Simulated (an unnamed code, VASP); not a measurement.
**Cross-check of SrFe2As2 between VASP and the unnamed code**

Wanted: the spread between two codes on one cell, functional and k mesh. The cell comes out of the VASP series on this material, whose earlier steps may have relaxed, scaled or displaced it; both programs get it as it stands.

Calculated with the unnamed code; plane waves, with VASP 6.6.1 beside it; relaxation of cell and atoms at PBEsol.

## (1) The starting structure

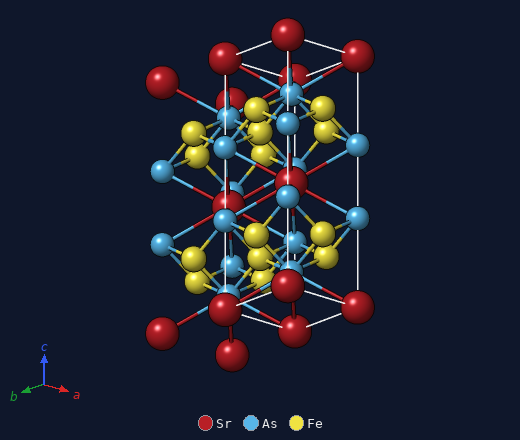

Start, viewed from a free direction; strontium red, arsenic blue, iron yellow. 1×2×1 cells are drawn. This picture shows the conventional cell, with its axes. Some periodic images of atoms are drawn too.

## (2) the unnamed code: relaxation of cell and atoms, PBEsol

The unnamed code runs on its default PAW (the set named soft_2) files.

The relaxed volume is the usual yardstick between codes: its relative difference is about their pressure difference at one cell divided by the bulk modulus.

input.yaml reads:

```yaml
crystal:
  lattice:
    - [0.0, 2.7825308525, 5.6014962026]
    - [2.7836011424, 0.0, 5.6014962026]
    - [2.7836011424, 2.7825308525, 0.0]
  atoms:
    - { symbol: Sr, position: [0.0, 0.0, 0.0] }
    - { symbol: As, position: [0.6458229775, 0.6458229775, 0.3541770225] }
    - { symbol: As, position: [0.3541770225, 0.3541770225, 0.6458229775] }
    - { symbol: Fe, position: [0.25, 0.25, 0.25], spin: 3.0 }
    - { symbol: Fe, position: [0.75, 0.75, 0.75], spin: -3.0 }
hamiltonian:
  xc: pbesol
  pseudopotentials: { kind: paw }
magnetization:
  spin_polarized: true
kpoints:
  mp_grid: { grid: [8, 8, 8] }
scf:
  occupations: { method: methfessel_paxton, width: 0.15 }
relax:
  f_tol: 0.01
  max_steps: 60
  cell: { stress_tol: 0.05 }
output:
  forces: true
  stress: true
```

Run with:

```console
$ dft run input.yaml --threads 4 --pin off --max-ram 9216MiB --backend cpu --events-out ev --progress --plain --runs-dir out
```

Numbers of over 12 decimals in the logs are rounded to 6 here.

Log:

```text
Engine: dft, aarch64-unknown-linux-gnu
Pseudopotentials: kind: paw
Pseudopotential: Sr, paw, valence charge 10, recommended cutoff 420 eV (normal), Sr.paw
Pseudopotential: As, paw, valence charge 15, recommended cutoff 420 eV (normal), As.paw
Pseudopotential: Fe, paw, valence charge 16, recommended cutoff 420 eV (normal), Fe.paw
Functional definition: PBEsol
  exchange = pbesol_x
  correlation = pbesol_c
Crystal: 5 atoms, lattice volume = 86.772 Å³
Basis set: ecut = 420 eV, 1695 PW (Γ), exchange–correlation on 90×90×54 points (8 copies of the dense FFT grid, shifted against one another)
Bands: 47, of which v1, the nominal top of the filled ones, is band 36 counted from 1 (35 counted from 0)
Symmetry: 4 space group operations
Space group: F222 (ITA 22), of the structure as read, at distance tolerance 4.4e-5 Å
Magnetic group: BNS 69.525 (UNI 623), of the structure as read, at distance tolerance 4.4e-5 Å
k-points: 95 of 512 (time reversal used)
Non-local potential: Sr, projectors of the file, l = 0: 3, l = 1: 2, l = 2: 2
Non-local potential: As, projectors of the file, l = 0: 2, l = 1: 2, l = 2: 3, l = 3: 1
Non-local potential: Fe, projectors of the file, l = 0: 3, l = 1: 2, l = 2: 3, l = 3: 1
PAW form: soft (Blöchl's): semilocal exchange-correlation on the pseudo side does not see the compensation charge
PAW frozen core: Sr, regenerated for the run's functional, and the local potential with it (the file was generated under x = pbe(κ = 0.804, μ = 0.219515), c = pbe(β = 0.066725))
PAW frozen core: As, regenerated for the run's functional, and the local potential with it (the file was generated under x = pbe(κ = 0.804, μ = 0.219515), c = pbe(β = 0.066725))
PAW frozen core: Fe, regenerated for the run's functional, and the local potential with it (the file was generated under x = pbe(κ = 0.804, μ = 0.219515), c = pbe(β = 0.066725))
PAW one-centre angular grid: Sr, 110 points (default); XC on 64 Gauss nodes
PAW one-centre angular grid: As, 590 points (default); XC on 64 Gauss nodes
PAW one-centre angular grid: Fe, 590 points (default); XC on 64 Gauss nodes
Initial density: superposition of atomic densities (chi_scale 0.1, normalization cell, long waves kept (reshape's long-wave potential 0.01 eV rms))
Starting moments: Σ|m| = 6 μB on 2 of 5 sites
Starting magnetic order: antiferromagnet; an inversion exchanges its spin sublattices: spin-degenerate at every k-point
Initial wavefunctions: pseudopotential atomic-orbital guess
Functional: x = pbesol(κ = 0.804, μ = 0.123457), c = pbesol(β = 0.046)
SCF iter   1: F=—  HF=-22016.535056 eV  |F-HF|=—  |Δ(HF+E_count)|=         —  Δρ=3.04e-2 (↑3.04e-2 ↓3.04e-2)  dr2=2.80e0  dr2_m=1.78e-1  M=0.000 μB ∫|m|=5.391 μB  β_m=0.30  ethr=3.10e-3  ⟨swp⟩=7.1  Hψ=38236  notcnv=0  defer=44
Mixer restart at iter 1: flushing history
preconditioner: auto → Kerker (q_TF=auto, 2.645 Å⁻¹)  [metal: Δε(μ)=0.001 eV  Ē_g=10.133 eV  σ=0.150 eV  W_gap=0.00  n_scr=32 (ndim 8)  ℏωp=23.2 eV  f_vac=0.000  D(μ)=5.85/eV (n_scr^D=62)]
spin=Collinear: Kerker preconditioning applied to the charge; magnetization (m = ρ↑ − ρ↓) channel mixes plain (no charge-response kernel on spin).
SCF iter   2: F=—  HF=-22016.449104 eV  |F-HF|=—  |Δ(HF+E_count)|=   8.60e-2  Δρ=2.30e-2 (↑2.30e-2 ↓2.30e-2)  dr2=1.27e0  dr2_m=2.02e-1  M=0.000 μB ∫|m|=5.181 μB  β_m=0.53  ethr=3.10e-3  ⟨swp⟩=2.1  Hψ=11845  notcnv=0  defer=524
SCF iter   3: F=—  HF=-22017.732431 eV  |F-HF|=—  |Δ(HF+E_count)|=    1.28e0  Δρ=2.24e-2 (↑2.24e-2 ↓2.24e-2)  dr2=5.99e-1  dr2_m=3.17e-1  M=0.000 μB ∫|m|=4.735 μB  β_m=0.77  ethr=1.77e-3  ⟨swp⟩=2.6  Hψ=12601  notcnv=0  defer=524
SCF iter   4: F=—  HF=-22018.451228 eV  |F-HF|=—  |Δ(HF+E_count)|=   7.19e-1  Δρ=2.09e-2 (↑2.08e-2 ↓2.09e-2)  dr2=8.45e-1  dr2_m=2.25e-1  M=0.000 μB ∫|m|=4.201 μB  β_m=0.35  ethr=8.32e-4  ⟨swp⟩=2.1  Hψ=11808  notcnv=0  defer=592
SCF iter   5: F=—  HF=-22018.733986 eV  |F-HF|=—  |Δ(HF+E_count)|=   2.83e-1  Δρ=1.42e-2 (↑1.42e-2 ↓1.41e-2)  dr2=1.37e-1  dr2_m=1.10e-1  M=0.000 μB ∫|m|=3.721 μB  β_m=0.63  ethr=8.32e-4  ⟨swp⟩=2.6  Hψ=12891  notcnv=0  defer=592
SCF iter   6: F=—  HF=-22019.190885 eV  |F-HF|=—  |Δ(HF+E_count)|=         —  Δρ=4.47e-2 (↑4.47e-2 ↓4.47e-2)  dr2=1.03e-1  dr2_m=1.56e0  M=0.000 μB ∫|m|=1.725 μB  β_m=1.00  ethr=1.91e-4  ⟨swp⟩=2.1  Hψ=17304  notcnv=0  defer=588
Mixer restart at iter 6: flushing history
SCF iter   7: F=—  HF=-22018.989462 eV  |F-HF|=—  |Δ(HF+E_count)|=   2.01e-1  Δρ=1.27e-2 (↑1.27e-2 ↓1.27e-2)  dr2=2.75e-1  dr2_m=4.59e-2  M=0.000 μB ∫|m|=1.448 μB  β_m=0.63  ethr=6.94e-5  ⟨swp⟩=3.0  Hψ=18055  notcnv=0  defer=588
SCF iter   8: F=—  HF=-22018.992567 eV  |F-HF|=—  |Δ(HF+E_count)|=   3.10e-3  Δρ=1.41e-2 (↑1.41e-2 ↓1.41e-2)  dr2=1.68e-1  dr2_m=9.71e-2  M=0.000 μB ∫|m|=1.179 μB  β_m=0.56  ethr=6.94e-5  ⟨swp⟩=2.5  Hψ=19115  notcnv=0  defer=638
SCF iter   9: F=—  HF=-22018.951851 eV  |F-HF|=—  |Δ(HF+E_count)|=   4.07e-2  Δρ=8.35e-3 (↑8.35e-3 ↓8.34e-3)  dr2=6.17e-3  dr2_m=5.51e-2  M=0.000 μB ∫|m|=1.120 μB  β_m=0.13  ethr=6.94e-5  ⟨swp⟩=2.0  Hψ=17212  notcnv=0  defer=638
[...]
SCF iter  29: F=—  HF=-22018.937726 eV  |F-HF|=—  |Δ(HF+E_count)|=   1.67e-9  S|Δr|=    0.00e0  Δρ=5.39e-6 (↑4.82e-6 ↓5.39e-6)  dr2=1.03e-7  dr2_m=3.64e-10  M=0.000 μB ∫|m|=0.000 μB  β_m=0.70  ethr=1.39e-10  ⟨swp⟩=3.9  Hψ=24679  notcnv=0
SCF iter  30: F=—  HF=-22018.937726 eV  |F-HF|=—  |Δ(HF+E_count)|=   4.18e-9  S|Δr|=    0.00e0  Δρ=1.34e-6 (↑1.34e-6 ↓1.23e-6)  dr2=5.96e-9  dr2_m=1.46e-10  M=0.000 μB ∫|m|=0.000 μB  β_m=0.67  ethr=1.39e-10  ⟨swp⟩=3.0  Hψ=21954  notcnv=0
SCF iter  31: F=-22018.937726 eV  HF=-22018.937726 eV  |F-HF|=5.49e-10  |Δ(HF+E_count)|=  3.20e-10  S|Δr|=    0.00e0  Δρ=5.81e-7 (↑5.81e-7 ↓3.97e-7)  dr2=6.85e-10  dr2_m=6.30e-11  M=0.000 μB ∫|m|=0.000 μB  ethr=8.28e-12  ⟨swp⟩=3.0  Hψ=18047  notcnv=0
WARN: the starting moments were not kept: the SCF closed with an absolute magnetisation of 3.5e-5 μB, where they sum to 6 μB in size (2 sites). That is at most 0.1 of that sum. Measured as dr2_m measures the in/out step, that magnetisation stands 9.9e-10 eV from none, at or under the dr2_threshold of 1.0e-7 eV: it is no larger than a step whose dr2_m would equal this threshold. The system may hold no moment; this SCF [...]
SCF 1 converged in 31 iterations: F = -22018.937726 eV  dr2 = 6.85e-10
  greatest PAW one-centre occupation: 1.001 electrons in one spin orbital (limit 2), on the Fe atom at site 3 (counted from 0), in its partial waves of l = 1
relax step   1: F+E_penalty+E_count = -22018.93772584 eV  Δ(F+E_penalty+E_count) = +0.000e0 eV  max|allowed force component| = 4.472e-2 eV/Å  Δτ_max = 0.0000 Å  P = -0.524 GPa  Ω = 86.772 Å³  (31 SCF iters, dr2 threshold 1.00e-7 eV, accepted)
[...]
relax step   2: F+E_penalty+E_count = -22018.93837823 eV  Δ(F+E_penalty+E_count) = -6.524e-4 eV  max|allowed force component| = 3.493e-2 eV/Å  Δτ_max = 0.0023 Å  P = -0.073 GPa  Ω = 86.396 Å³  energy of the carried Pulay correction = +8.955e-5 eV  (14 SCF iters, dr2 threshold 5.00e-7 eV, accepted)
[...]
relax step   3: F+E_penalty+E_count = -22018.93847468 eV  Δ(F+E_penalty+E_count) = -9.645e-5 eV  max|allowed force component| = 1.356e-3 eV/Å  Δτ_max = 0.0028 Å  P = +0.007 GPa  Ω = 86.434 Å³  energy of the carried Pulay correction = +8.052e-5 eV  (15 SCF iters, dr2 threshold 7.63e-8 eV, accepted)
[...]
relax step   4: F+E_penalty+E_count = -22018.93840195 eV  Δ(F+E_penalty+E_count) = +7.273e-5 eV  max|allowed force component| = 1.408e-3 eV/Å  Δτ_max = 0.0000 Å  P = +0.006 GPa  Ω = 86.434 Å³  stress off target by 3.11e-2 GPa  SCF on the basis re-selected at this cell (its energy is not comparable with the rows above)  (10 SCF iters)
basis re-selected at this cell: Δ(F+E_penalty+E_count) = +7.273e-5 eV, ΔP = -0.001 GPa vs the last step (what re-selecting the basis moved, of the pressure what is left beyond the Pulay correction that the steps carried, after the strain that the cell walked since its last selection, with what the two solves' SCF thresholds leave and, on support functions, any second-order correction that the steps lacked; it is no m [...]
SCF converged after 10 iterations
Stability not checked: this state was not tested for a lower state beside it, because cold or Methfessel-Paxton smearing, or corrected tetrahedra, fill the levels in a way that the test cannot read (fill_not_monotonic; see scf.lower_state_search)
Magnetization: 0.0000 μB (36.0000 up, 36.0000 down)
Absolute magnetization: 0.0000 μB (∫|ρ↑−ρ↓|, with the PAW one-centre terms)
Spin contamination: 0.0000 ħ² per cell (⟨S²⟩ above its minimum at these occupations)
Per-site moments (μB) at R_I (Å): [(8.418057833714095e-11, 1.329367), (-1.0488836727978443e-10, 0.942334), (-1.0488824892383127e-10, 0.942334), (-2.082832078033575e-5, 0.942334), (2.082843996739071e-5, 0.942334)]
Free energy (F): -22018.938402 eV
Harris-Foulkes:  -22018.938402 eV  (|F-HF|=1.09e-11)
Internal energy: -22018.938682 eV  (E = F + TS)
E sigma→0 (E₀):  -22018.938472 eV
Entropy (-TS):   0.000280 eV (0.056 meV/atom)
Fermi energy:    13.774111 eV
Step filling:    the computed levels leave a gap of 0.0000 eV = 0.0 smearing widths at the electron count; against every level under it full and every level over it empty, smearing changes F+E_penalty+E_count by -2.046 meV and its σ→0 estimate by -2.116 meV
--- Per-component energies (eV) ---
  E_band       = -973.441670
  E_kinetic    = 1171.822002
  E_local      = -10585.882332  (includes V_loc(G=0)·N_el)
  E_nonlocal   = -694.469863
  E_hartree    = 4972.203885
  E_xc         = -568.735767
  E_vxc        = -630.298389  (∫ρ·V_xc dr)
  E_paw        = -8902.726928  (= ΣΔE_a)
  E_vpaw       = -179.022410  (= ΣTr[D̂ρ^β])
  E_aug_tail   = 0.001660  (compensation charges beyond the density's cutoff)
  E_ewald      = -7413.576947
  E_core_change = 2.425608  (= ΣΔE_core)
  E_smearing   = 0.000280  (= −TS)
  E_closure    = 0.000000  (closes the sum)
  Σ components = -22018.938402   (vs F -22018.938402, Δ=0.00e0)
--- Forces (eV/Å), atoms counted from 1 ---
  atom   1  Sr     0.00000000     0.00000000     0.00000000
  atom   2  As     0.00000000     0.00000000    -0.00140796
  atom   3  As     0.00000000     0.00000000     0.00140796
  atom   4  Fe     0.00000000     0.00000000     0.00000000
  atom   5  Fe     0.00000000     0.00000000     0.00000000
  max |Σ_I F_I| component: 0.00e0 eV/Å
--- Stress (GPa, compression-positive) ---
       -0.005113       0.000000       0.000000
        0.000000      -0.009246       0.000000
        0.000000       0.000000       0.031143
  P = ⅓ Tr σ = 0.0056 GPa (0.056 kbar)
--- Relaxed structure (3 steps of the walk, 3 accepted, 1 SCFs on fresh bases) ---
  F+E_penalty+E_count = -22018.93840195 eV   max|allowed force component| = 1.408e-3 eV/Å   (the final SCF, on the basis selected at the relaxed cell)
  cell:  # Å, volume = 86.4336 Å³
    - [0.0, 2.777864, 5.600697]
    - [2.777790, 0.0, 5.600697]
    - [2.777790, 2.777864, 0.0]
  atoms:
    - { symbol: Sr, position: [0.0, 0.0, 0.0] }
    - { symbol: As, position: [0.645868, 0.645868, 0.354132] }
    - { symbol: As, position: [0.354132, 0.354132, 0.645868] }
    - { symbol: Fe, position: [0.25, 0.25, 0.25] }
    - { symbol: Fe, position: [0.750000, 0.750000, 0.750000] }
```

Wall time 2.5 min (4 threads of Arm Neoverse V2, shared host); peak memory 0.85 GiB.

(Continued in part 2 of 2.)

[Lines on the potential files, build, host, timing and source positions are cut from VASP's logs without a mark.]

[Logs are printed without paths, hosts, clocks, repeated set-up lines and the standing remarks that a program may print on its own settings, such as how far it seeks lower states.]

[Hosts, paths, dates, database ids (printed as entryN), source tags and the programs' standing remarks are cut or masked in the printed files.]
